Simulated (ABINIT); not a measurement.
A series of runs on AlP (F-43m).

```cif
data_structure
_symmetry_space_group_name_H-M 'P 1'
_symmetry_Int_Tables_number 1
_cell_length_a 3.8700
_cell_length_b 3.8700
_cell_length_c 3.8700
_cell_angle_alpha 60.000
_cell_angle_beta 60.000
_cell_angle_gamma 60.000
_cell_volume 40.98
loop_
_atom_site_label
_atom_site_type_symbol
_atom_site_fract_x
_atom_site_fract_y
_atom_site_fract_z
_atom_site_occupancy
Al1 Al 0.00000 0.00000 0.00000 1
P2 P 0.75000 0.75000 0.75000 1
```

The cell and positions are those that the Materials Project relaxed with its own functionals (PBE, PBE+U or r2SCAN), kept fixed.

One G0W0 run on PBE (6×6×6 mesh, 228 bands, screening to 244.9 eV, Godby-Needs plasmon pole) corrected all points of the mesh. The rows give the lowest empty level at some of them and its correction, each set counted from its own valence top. Program: ABINIT 10.8.3.

```
               k point  PBE level (eV)  correction (eV)
 (0.500, 0.500, 0.000)           1.587            0.825
 (0.333, 0.000, 0.000)           3.019            0.936
(-0.333, 0.500, 0.167)           3.316            0.846
 (0.167, 0.167, 0.000)           3.584            0.932
 (0.500, 0.333, 0.167)            3.85            0.880
(-0.167, 0.167, 0.000)           4.303            0.988
```

Fit the values against the PBE level by a straight line and predict the withheld point, (0.500, 0.333, 0.000) (PBE level = 2.282). How good is the prediction?

Least squares: the means are x = 3.276 and y = 0.901 eV; Σ(x − x̄)(y − ȳ) = 0.2048 and Σ(x − x̄)² = 4.398, so the slope is 0.04656.

correction: 0.749 +0.0466 x eV, with an r.m.s. residual of 0.040 eV. It predicts 0.855 eV; the run gave 0.865 eV, a miss of +0.010 eV, 6 % of the range of the series. The miss is well under the scatter of the fit, which is partly luck.

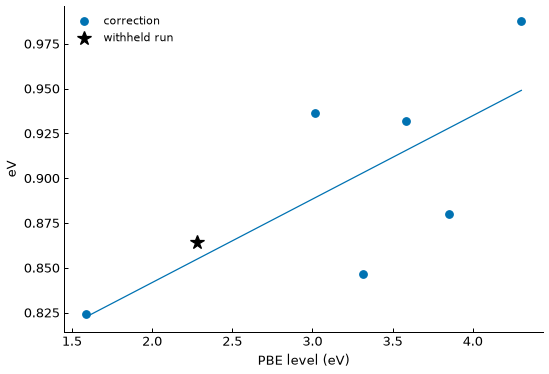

The fit and the withheld run.

A rigid shift has slope zero. Here the lowest empty band is stretched by 4.7 %, and over these points the correction spans 0.16 eV.

Limits: not at the basis limit.

Wall times in the study that this comes from, which may hold more runs than are used here (ABINIT, PBE, AlP, 2 atoms, k-mesh 6×6×6, cutoff 18 Ha), all on 4 MPI ranks of Arm Neoverse V1, shared host:

| run | bands | screening cutoff | frequencies | wall time |
| --- | --- | --- | --- | --- |
| SCF | – | – | – | 3.5 s |
| states at fixed density | 236 | – | – | 7.9 s |
| screening | 228 | 9 Ha | plasmon pole | 2.6 min |
| G0W0 self-energy | 228 | 9 Ha | plasmon pole | 45 min |

Each time is that of one step. Some steps read the files of earlier runs, which need not all be listed here.

[Paths, hosts, dates, memory and timing lines, banners, echoed tables and standing remarks are left out of the program output.]

[Logs are printed without paths, hosts, clocks, repeated set-up lines and the standing remarks that a program may print on its own settings, such as how far it seeks lower states.]

[Runs of the session that timed out or met a known fault of the program may be left out.]

[Hosts, paths, dates, database ids (printed as entryN), source tags and the programs' standing remarks are cut or masked in the printed files.]

[G0W0 gaps are taken among the corrected bands and points alone; a level outside them can change the order at an edge.]

[Where the unnamed code stands beside ABINIT at settings called matched, ABINIT's density can come from a denser mesh and the files from another edition; pairs whose starting gaps differed by over 0.03 eV were left out, so agreement reads better than it is.]
